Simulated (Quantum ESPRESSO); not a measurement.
# O K edges of CaTiO3, ZnGeO3 and Sr2YTaO6

How do the cations around the absorber shape the O K edge?

Each spectrum comes from a core-hole supercell calculation (Quantum ESPRESSO XSpectra, PBEsol, full core hole (charged cell), supercells with 5.0 to 5.8 Å between holes, Lorentzian half width 0.4 eV up to 4 eV, rising linearly to 1.75 eV at 25 eV (folded afterwards from narrower runs), without spin-orbit coupling). Logs are left out.

## 1. The absorbers

| crystal | absorber's surroundings | own zero (eV) | rising edge (eV) | first and strongest maxima up to 24 eV above its own zero, eV (height) |
| --- | --- | --- | --- | --- |
| CaTiO3 (perovskite at 1598 K, I4/mcm) | 2 Ti at 1.95 Å (bent, 170°, site symmetry m2m) | 526.6 | 527.3 | 1.3 eV (1.28), 4.8 eV (2.23), 13.8 eV (1.39) and 20.7 eV (0.84) |
| ZnGeO3 (R-3) | 1 Ge at 1.90 Å, 1 Ge at 1.96 Å, 1 Zn at 2.02 Å and 1 Zn at 2.34 Å (4-fold, site symmetry 1) | 526.9 | 528.9 | 3.4 eV (2.23), 4.4 eV (1.75) and 9.1 eV (2.27) |
| Sr2YTaO6 (I4/m) | 1 Ta at 1.99 Å and 1 Y at 2.23 Å (bent, 152°, site symmetry m) | 528.1 | 528.3 | 0.9 eV (1.45), 2.6 eV (1.38), 5.6 eV (1.82) and 10.4 eV (1.13) |

The rising edge is the photon energy at which the scaled intensity first reaches 0.6 (total-energy differences plus the lowest empty eigenvalue of the charged cell, less 8.9 eV, the free-atom term for the hole's spin); it carries a common error. In the free atom PBEsol prices this hole about 2 eV below PBE, which is itself good to a few eV.

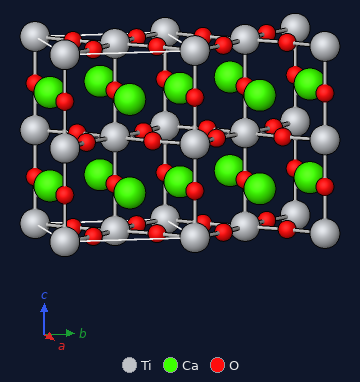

CaTiO3 (perovskite at 1598 K, I4/mcm) (titanium light grey, calcium green, oxygen red). 1×2×1 conventional cells are drawn. Some periodic images of atoms are drawn too.

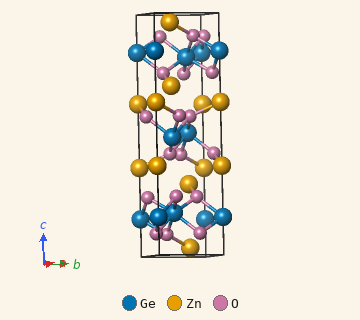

ZnGeO3 (R-3) (germanium blue, zinc orange, oxygen pink). Bonds to atoms that aren't drawn are left out. Some periodic images of atoms are drawn too.

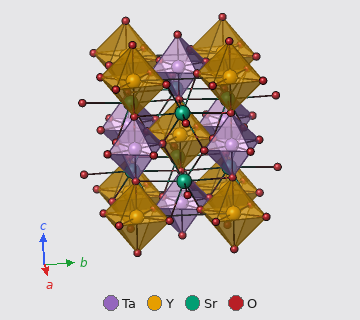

Sr2YTaO6 (I4/m) (tantalum purple, yttrium orange, strontium teal, oxygen red). Some periodic images of atoms are drawn too.

## 2. The spectra

Energy from 526.6 eV, the lowest zero; each curve has a mean of 1 over its first 20 eV:

```
E (eV)  CaTiO3  ZnGeO3  Sr2YTaO6
  -2.0    0.07    0.06      0.05
  -0.5    0.15    0.09      0.09
   1.0    0.98    0.20      0.22
   2.5    0.71    0.76      1.43
   4.0    1.48    1.82      1.37
   5.5    1.48    1.26      1.31
   7.0    0.70    1.22      1.82
   8.5    0.84    1.94      1.39
  10.0    1.02    2.06      1.21
  11.5    1.02    1.13      1.11
  13.0    1.32    0.63      0.96
  14.5    1.24    0.57      0.70
  16.0    0.76    0.48      0.64
  17.5    0.68    0.48      0.62
  19.0    0.72    0.47      0.58
  20.5    0.84    0.47      0.57
  22.0    0.77    0.49      0.63
  23.5    0.65    0.52      0.73
  25.0    0.53    0.62      0.79
  26.5    0.52    0.78      0.84
  28.0    0.56    0.84      0.83
  29.5    0.62    0.77      0.73
  31.0    0.65    0.71      0.67
```

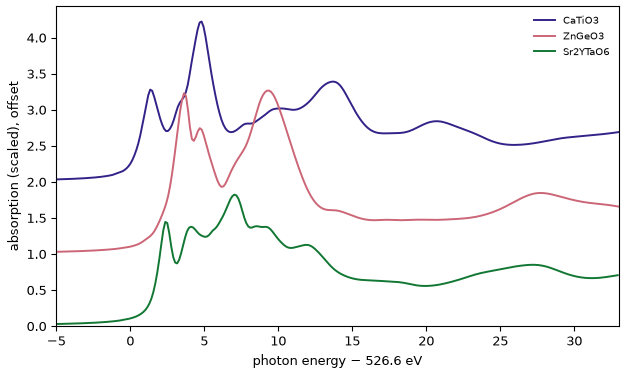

The O K edges.

## 3. Reading

After the best relative shift (up to 4 eV allowed) the most alike pair, Sr2YTaO6 (I4/m) and ZnGeO3 (R-3), differs by 36 % r.m.s., the least alike, ZnGeO3 (R-3) and CaTiO3 (perovskite at 1598 K, I4/mcm), by 49 %. Between 0 and 20 eV on the axis shown, these two part most near 9.2 eV, where ZnGeO3 (R-3) is higher by 1.3. The rising edges span 1.6 eV, lowest for CaTiO3 (perovskite at 1598 K, I4/mcm). For CaTiO3 (perovskite at 1598 K, I4/mcm): a K edge sees empty p states; the first features are O p mixed into the empty d states of the Ti neighbours, and the broad ones above probably into the cations' higher empty bands. For ZnGeO3 (R-3): a K edge sees empty p states on the absorber. For Sr2YTaO6 (I4/m): a K edge sees empty p states; the first features are O p mixed into the empty d states of the Ta and Y neighbours, and the broad ones above probably into the cations' higher empty bands.

 Lifetime broadening is put in by hand, and intensities beyond about 20 eV depend on it. All cells keep the holes under 6.5 Å apart, so shapes are probably not fully converged. CaTiO3 (perovskite at 1598 K, I4/mcm) and Sr2YTaO6 (I4/m) have several inequivalent sites of the absorber; only the listed one is shown, while a measurement adds them all. The structures are entries of the Crystallography Open Database and the Materials Project (computed), used as given.

Wall times in the study that this comes from, which may hold more runs than are used here (PBEsol, 10 atoms), on shared hosts:

| program | run | formula | k-mesh | cutoff | core hole | hardware | runs | wall time |
| --- | --- | --- | --- | --- | --- | --- | --- | --- |
| Quantum ESPRESSO's pw.x | SCF | Sr2YTaO6 | 4×4×4 to 7×7×7 | 50 Ry to 75 Ry | various | 4 MPI ranks of Intel Xeon 6975P-C (Granite Rapids) | 5 | 35 s to 4.1 min each |
| Quantum ESPRESSO's ld1.x | pseudopotential | Sr2YTaO6 | – | – | FCH | 1 thread of Intel Xeon 6975P-C (Granite Rapids) | 1 | 0.78 s |
| Quantum ESPRESSO's xspectra.x | absorption spectrum | Sr2YTaO6 | 5×5×5 | 50 Ry | FCH | 4 MPI ranks of Intel Xeon 6975P-C (Granite Rapids) | 1 | 2.6 min |
| Quantum ESPRESSO's pw.x | SCF | ZnGeO3 | 5×5×5 to 7×7×7 | 50 Ry to 75 Ry | various | 4 MPI ranks of Intel Xeon Platinum 8488C (Sapphire Rapids) | 5 | 36 s to 3.4 min each |
| Quantum ESPRESSO's ld1.x | pseudopotential | ZnGeO3 | – | – | FCH | 1 thread of Intel Xeon Platinum 8488C (Sapphire Rapids) | 1 | 0.77 s |
| Quantum ESPRESSO's xspectra.x | absorption spectrum | ZnGeO3 | 6×6×6 | 50 Ry | FCH | 4 MPI ranks of Intel Xeon Platinum 8488C (Sapphire Rapids) | 1 | 3.4 min |
| Quantum ESPRESSO's pw.x | SCF | CaTiO3 | 5×5×5 to 7×7×7 | 52 Ry | various | 4 MPI ranks of AMD EPYC 9R45 (Zen 5) | 4 | 44 s to 2.8 min each |
| Quantum ESPRESSO's ld1.x | pseudopotential | CaTiO3 | – | – | FCH | 1 thread of AMD EPYC 9R45 (Zen 5) | 1 | 0.71 s |
| Quantum ESPRESSO's xspectra.x | absorption spectrum | CaTiO3 | 6×6×6 | 52 Ry | FCH | 4 MPI ranks of AMD EPYC 9R45 (Zen 5) | 1 | 94 s |

Each time is that of one step. Some steps read the files of earlier runs, which need not all be listed here.

[Logs are printed without paths, hosts, clocks, repeated set-up lines and the standing remarks that a program may print on its own settings, such as how far it seeks lower states.]

[Hosts, paths, dates, database ids (printed as entryN), source tags and the programs' standing remarks are cut or masked in the printed files.]

[This study's Quantum ESPRESSO runs used version 7.5.]
